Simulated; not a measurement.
# Geometry relaxation of C$_{2}$H$_{3}$Cl

C$_{2}$H$_{3}$Cl, computed with RKS PBE0-D4/def2-TZVP.

Figures and captions count atoms from 1; the log counts them from 0 in places.

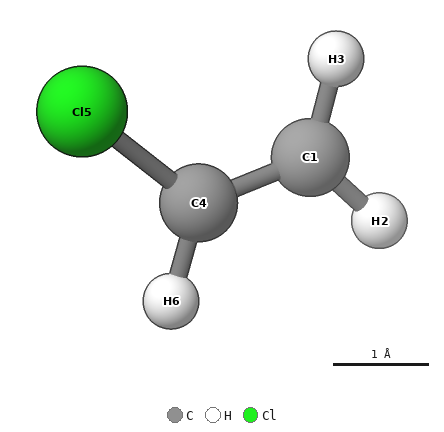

Fig. 1: The starting structure (ball-and-stick view, seen at a tilt; atoms are numbered from 1 in the order of the input). Bond lengths as drawn: C–C 1.32 Å, C–Cl 1.72 Å and C–H 1.08 Å.

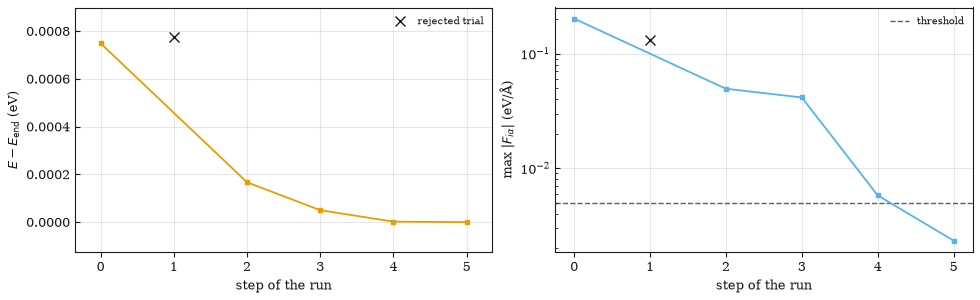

Fig. 2: Progress of the relaxation, step by step (the first geometry is step 0 here and step 1 in the log). The largest moves after the best rigid fit, 0.004 Å, are those of C1 and H3. Largest moves by element: H 0.004 Å, C 0.004 Å, Cl 0.003 Å. Distances before and after: C4–Cl5 1.716 → 1.721 Å. After 5 geometry steps the energy has fallen by 0.001 eV. The largest force component goes from 0.2 to 0.0023 eV/Å. The line search rejected the trial step at point 1 (counted from 0) and went back. (Atoms are counted from 1 in the order of the input.)

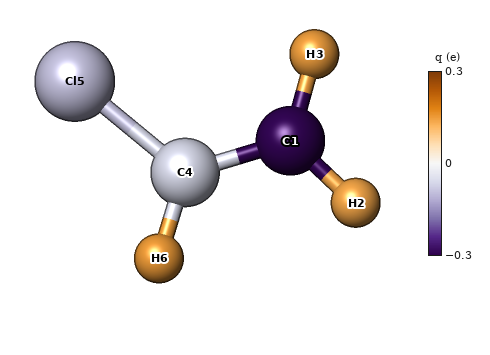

Fig. 3: Mulliken charges, as the colour of each atom (ball-and-stick view, seen on its broad side; atoms are numbered from 1 in the order of the input; Mulliken charges depend strongly on the basis). By element: C −0.29 to −0.06, H +0.14 to +0.15 and Cl −0.09 e.

The input and output of the run follow.

Input:
```yaml
crystal:
  periodic: [false, false, false]
  atoms:
    - {symbol: C, position_ang: [0.348485, -0.961388, -0.188960]}
    - {symbol: H, position_ang: [-0.018435, -1.749395, 0.457491]}
    - {symbol: H, position_ang: [0.172998, -1.044445, -1.254338]}
    - {symbol: C, position_ang: [1.008180, 0.057653, 0.337016]}
    - {symbol: Cl, position_ang: [1.632150, 1.360183, -0.590297]}
    - {symbol: H, position_ang: [1.203282, 0.158819, 1.397317]}
basis:
  gaussian: {orbitals: def2-TZVP}
hamiltonian: {xc: pbe0, dispersion: d4}
relax: {f_tol: 0.005, max_steps: 200}
```

Launched with:
```bash
dft run in.yaml --threads 4 --pin off --events-out ev --progress --plain --max-ram 9574MiB
```

Output:
```
Functional definition: PBE0
  name "PBE0"
  cite "Adamo & Barone, J. Chem. Phys. 110, 6158 (1999) doi:10.1063/1.478522"
  cite "Perdew, Burke & Ernzerhof, Phys. Rev. Lett. 77, 3865 (1996) doi:10.1103/PhysRevLett.77.3865"
  parent pbe
  parameter a = 0.25
  parameter kappa = 0.804
  parameter beta = 0.06672455060314922
  exchange = (1 - a)*pbe_x(kappa = kappa, mu = beta*pi^2/3) + a*exact_x
  correlation = pbe_c(beta = beta)
760 factors; their error is unknown
mean field evaluation 1: about -14633.5806 eV, gradient 4.9e1 eV
mean field evaluation 2: about -14629.9357 eV, gradient 5.9e1 eV
mean field evaluation 4: about -14639.1655 eV, gradient 3.4e0 eV
mean field evaluation 8: about -14639.1949 eV, gradient 3.0e-2 eV
mean field evaluation 16: about -14639.2275 eV, gradient 1.7e-5 eV
mean field -14639.22747497 eV, -537.9816868803 hartree, gradient 1.7e-5 eV, S^2 0.000000; 0 other end points of the search recorded, 0 dependent functions left out
the calculation of the forces begins
reference -14639.22749814 eV, -537.9816877318 hartree; 16, 16 occupied and 101, 101 virtual orbitals, 760 factors
relax step   1: F+E_penalty+E_count = -14639.30206811 eV  Δ(F+E_penalty+E_count) = +0.000e0 eV  max|allowed force component| = 2.019e-1 eV/Å  Δτ_max = 0.0000 Å  (26 SCF iters, accepted)
these checks for a lower state are left out or cut short: starts, cluster_reference, orbital_swaps, neighbouring_geometries, increment
760 factors; their error is unknown
mean field -14639.22744844 eV, -537.9816859053 hartree, gradient 7.7e-6 eV, S^2 0.000000; 0 other end points of the search recorded, 0 dependent functions left out
the calculation of the forces begins
reference -14639.22747161 eV, -537.9816867569 hartree; 16, 16 occupied and 101, 101 virtual orbitals, 760 factors
relax step   2: F+E_penalty+E_count = -14639.30204201 eV  Δ(F+E_penalty+E_count) = +2.610e-5 eV  max|allowed force component| = 1.320e-1 eV/Å  Δτ_max = 0.0109 Å  (31 SCF iters, rejected (line search))
these checks for a lower state are left out or cut short: starts, cluster_reference, orbital_swaps, neighbouring_geometries, increment
760 factors; their error is unknown
mean field -14639.22808441 eV, -537.9817092768 hartree, gradient 7.6e-6 eV, S^2 0.000000; 0 other end points of the search recorded, 0 dependent functions left out
the calculation of the forces begins
reference -14639.22810759 eV, -537.9817101287 hartree; 16, 16 occupied and 101, 101 virtual orbitals, 760 factors
relax step   3: F+E_penalty+E_count = -14639.30265019 eV  Δ(F+E_penalty+E_count) = -5.821e-4 eV  max|allowed force component| = 4.936e-2 eV/Å  Δτ_max = 0.0055 Å  (31 SCF iters, accepted)
these checks for a lower state are left out or cut short: starts, cluster_reference, orbital_swaps, neighbouring_geometries, increment
760 factors; their error is unknown
mean field evaluation 32: about -14639.1931 eV, gradient 3.9e-1 eV
mean field -14639.22818203 eV, -537.9817128643 hartree, gradient 7.1e-6 eV, S^2 0.000000; 0 other end points of the search recorded, 0 dependent functions left out
the calculation of the forces begins
reference -14639.22820520 eV, -537.9817137158 hartree; 16, 16 occupied and 101, 101 virtual orbitals, 760 factors
relax step   4: F+E_penalty+E_count = -14639.30276663 eV  Δ(F+E_penalty+E_count) = -1.164e-4 eV  max|allowed force component| = 4.144e-2 eV/Å  Δτ_max = 0.0027 Å  (33 SCF iters, accepted)
these checks for a lower state are left out or cut short: starts, cluster_reference, orbital_swaps, neighbouring_geometries, increment
760 factors; their error is unknown
mean field -14639.22823492 eV, -537.9817148081 hartree, gradient 7.1e-6 eV, S^2 0.000000; 0 other end points of the search recorded, 0 dependent functions left out
the calculation of the forces begins
reference -14639.22825810 eV, -537.9817156597 hartree; 16, 16 occupied and 101, 101 virtual orbitals, 760 factors
relax step   5: F+E_penalty+E_count = -14639.30281524 eV  Δ(F+E_penalty+E_count) = -4.861e-5 eV  max|allowed force component| = 5.797e-3 eV/Å  Δτ_max = 0.0014 Å  (32 SCF iters, accepted)
these checks for a lower state are left out or cut short: starts, cluster_reference, orbital_swaps, neighbouring_geometries, increment
760 factors; their error is unknown
mean field -14639.22823945 eV, -537.9817149746 hartree, gradient 7.1e-6 eV, S^2 0.000000; 0 other end points of the search recorded, 0 dependent functions left out
the calculation of the forces begins
reference -14639.22826263 eV, -537.9817158263 hartree; 16, 16 occupied and 101, 101 virtual orbitals, 760 factors
relax step   6: F+E_penalty+E_count = -14639.30281722 eV  Δ(F+E_penalty+E_count) = -1.974e-6 eV  max|allowed force component| = 2.335e-3 eV/Å  Δτ_max = 0.0006 Å  (32 SCF iters, accepted)
760 factors; their error is unknown
mean field evaluation 64: about -14639.1892 eV, gradient 1.4e0 eV
mean field -14639.22823945 eV, -537.9817149746 hartree, gradient 7.1e-6 eV, S^2 0.000000; 1 other end points of the search recorded, 0 dependent functions left out
the calculation of the forces begins
reference -14639.22826263 eV, -537.9817158263 hartree; 16, 16 occupied and 101, 101 virtual orbitals, 760 factors
Total energy: -14639.30284039 eV, -537.9844565086 hartree
Atom 0 at     0.352129    -0.963016    -0.189033 Å, force    -0.000492    -0.001145    -0.000488 eV/Å
Atom 1 at    -0.016793    -1.749934     0.457455 Å, force     0.000768     0.000761    -0.000568 eV/Å
Atom 2 at     0.169738    -1.042382    -1.253168 Å, force    -0.000530    -0.000094     0.000148 eV/Å
Atom 3 at     1.005170     0.055961     0.337262 Å, force     0.001137     0.001664     0.002335 eV/Å
Atom 4 at     1.635172     1.361041    -0.591140 Å, force    -0.000117    -0.000811    -0.000010 eV/Å
Atom 5 at     1.201244     0.159757     1.396854 Å, force    -0.000766    -0.000375    -0.001416 eV/Å
Dipole moment:    -0.109733    -0.223665     0.145413 e Å
```

Trajectory as extended XYZ (Å, eV, eV/Å), 6 frames, from step=1 to step=6:
```
6
Properties=species:S:1:pos:R:3:forces:R:3 step=1 energy=-14639.30207
C     0.3485   -0.9614   -0.1890    0.1316   0.1006   0.0564
H    -0.0184   -1.7494    0.4575   -0.0015   0.0098  -0.0009
H     0.1730   -1.0444   -1.2543   -0.0211   0.0146   0.0154
C     1.0082    0.0577    0.3370   -0.1601  -0.2019  -0.0133
Cl    1.6321    1.3602   -0.5903    0.0501   0.0721  -0.0483
H     1.2033    0.1588    1.3973    0.0011   0.0048  -0.0092
6
Properties=species:S:1:pos:R:3:forces:R:3 step=2 energy=-14639.30204 accepted=F
C     0.3582   -0.9663   -0.1897   -0.0647   0.0900   0.0167
H    -0.0145   -1.7507    0.4576    0.0127  -0.0051  -0.0028
H     0.1646   -1.0389   -1.2527    0.0379  -0.0248   0.0050
C     1.0026    0.0592    0.3372    0.0089  -0.1320   0.0114
Cl    1.6376    1.3578   -0.5913    0.0055   0.0607  -0.0269
H     1.1982    0.1603    1.3972   -0.0003   0.0112  -0.0035
6
Properties=species:S:1:pos:R:3:forces:R:3 step=3 energy=-14639.30265
C     0.3527   -0.9626   -0.1891   -0.0059  -0.0021   0.0029
H    -0.0165   -1.7499    0.4571    0.0043   0.0068  -0.0006
H     0.1691   -1.0427   -1.2532    0.0073   0.0072   0.0073
C     1.0053    0.0564    0.3382    0.0123   0.0192  -0.0202
Cl    1.6358    1.3622   -0.5938   -0.0217  -0.0466   0.0494
H     1.2003    0.1581    1.3991    0.0037   0.0157  -0.0388
6
Properties=species:S:1:pos:R:3:forces:R:3 step=4 energy=-14639.30277
C     0.3522   -0.9631   -0.1886   -0.0069  -0.0090  -0.0146
H    -0.0170   -1.7494    0.4574   -0.0074  -0.0186   0.0104
H     0.1709   -1.0410   -1.2525   -0.0087  -0.0083  -0.0183
C     1.0050    0.0553    0.3375    0.0221   0.0414  -0.0042
Cl    1.6345    1.3606   -0.5922   -0.0037  -0.0120   0.0123
H     1.2010    0.1590    1.3966    0.0045   0.0065   0.0144
6
Properties=species:S:1:pos:R:3:forces:R:3 step=5 energy=-14639.30281
C     0.3521   -0.9630   -0.1889    0.0037   0.0058   0.0000
H    -0.0166   -1.7501    0.4574   -0.0015  -0.0020   0.0011
H     0.1699   -1.0418   -1.2531   -0.0017  -0.0027  -0.0013
C     1.0051    0.0560    0.3374   -0.0014  -0.0028  -0.0029
Cl    1.6351    1.3607   -0.5916   -0.0002  -0.0004   0.0030
H     1.2010    0.1597    1.3970    0.0011   0.0020   0.0002
6
Properties=species:S:1:pos:R:3:forces:R:3 step=6 energy=-14639.30282
C     0.3521   -0.9630   -0.1890   -0.0005  -0.0011  -0.0005
H    -0.0168   -1.7499    0.4575    0.0008   0.0008  -0.0006
H     0.1697   -1.0424   -1.2532   -0.0005  -0.0001   0.0001
C     1.0052    0.0560    0.3373    0.0011   0.0017   0.0023
Cl    1.6352    1.3610   -0.5911   -0.0001  -0.0008   0.0000
H     1.2012    0.1598    1.3969   -0.0008  -0.0004  -0.0014
```

Summary:

| quantity | value |
| --- | --- |
| outcome | converged |
| total energy | −14639.3028 eV |
| mean-field energy | −14639.2283 eV |
| dispersion energy | −0.0746 eV |
| SCF solution under orbital rotations | stable |
| largest force (length of the vector) at the end | 0.003 eV/Å |
| dipole moment | 1.39 D |
| hardware | 4 threads of Intel Xeon, 31 GiB of memory available, shared host |
| wall time | 3 s (CPU time 10 s) |
| peak memory | 0.47 GiB |
